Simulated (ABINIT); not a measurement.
System: BAs, space group F-43m (No. 216).

Starting cell:
```cif
data_structure
_symmetry_space_group_name_H-M 'P 1'
_symmetry_Int_Tables_number 1
_cell_length_a 3.3778
_cell_length_b 3.3778
_cell_length_c 3.3778
_cell_angle_alpha 60.000
_cell_angle_beta 60.000
_cell_angle_gamma 60.000
_cell_volume 27.25
loop_
_atom_site_label
_atom_site_type_symbol
_atom_site_fract_x
_atom_site_fract_y
_atom_site_fract_z
_atom_site_occupancy
As1 As 0.75000 0.75000 0.75000 1
B1 B 0.00000 0.00000 0.00000 1
```

Computed with ABINIT 10.8.3: plane-wave DFT, no spin polarisation; energies at scaled volumes of the given cell, shape and fractions fixed, counted from the fit's minimum, third-order Birch-Murnaghan fit. Level: BLYP.

```json
{"setting": "k mesh", "value": "10×10×10"}
{"setting": "occupations", "value": "Fermi–Dirac"}
{"setting": "smearing width", "value": "0.05 eV"}
{"setting": "potentials", "value": "JTH PAW PBE v2.0"}
{"setting": "wave cutoff", "value": "408.2 eV"}
{"setting": "program settings", "value": "ecut fine grid 816.342 eV"}
```

What does the calculation give for the energy and pressure against volume? The volume takes the values 12.81, 13.08, 13.35, 13.63, 13.90, 14.17, 14.44 Å³/atom.

A third-order Birch–Murnaghan fit gives V0 = 14.44 Å³/atom, B0 = 117 GPa and B′ = 4.2. The energy falls from 82.77 meV/atom at volume 12.81 Å³/atom to 0.00 meV/atom at 14.44 Å³/atom. The pressure falls from 17.92 GPa at volume 12.81 Å³/atom to −0.10 GPa at 14.44 Å³/atom.

| volume (Å³/atom) | energy (meV/atom) | pressure (GPa) |
| --- | --- | --- |
| 12.81 | 82.77 | 17.92 |
| 13.08 | 55.39 | 14.13 |
| 13.35 | 34.15 | 10.69 |
| 13.63 | 18.49 | 7.57 |
| 13.90 | 7.92 | 4.74 |
| 14.17 | 1.87 | 2.19 |
| 14.44 | 0.00 | −0.10 |

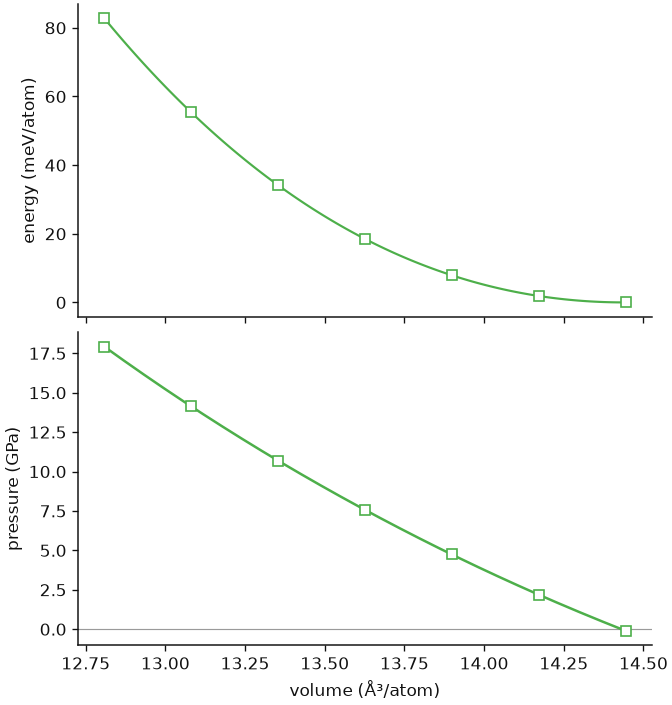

Note: the fit and the printed pressures don't fully agree, or the minimum lies near the end of the range; pressures at fixed basis lie under the slope of the energies.

Timing: the BLYP equation of state behind this (2 atoms in its input) took 63 s (wall time) on one thread of Arm Neoverse V2. The command was `abinit run.abi > log 2>&1`. The host was shared with other jobs.
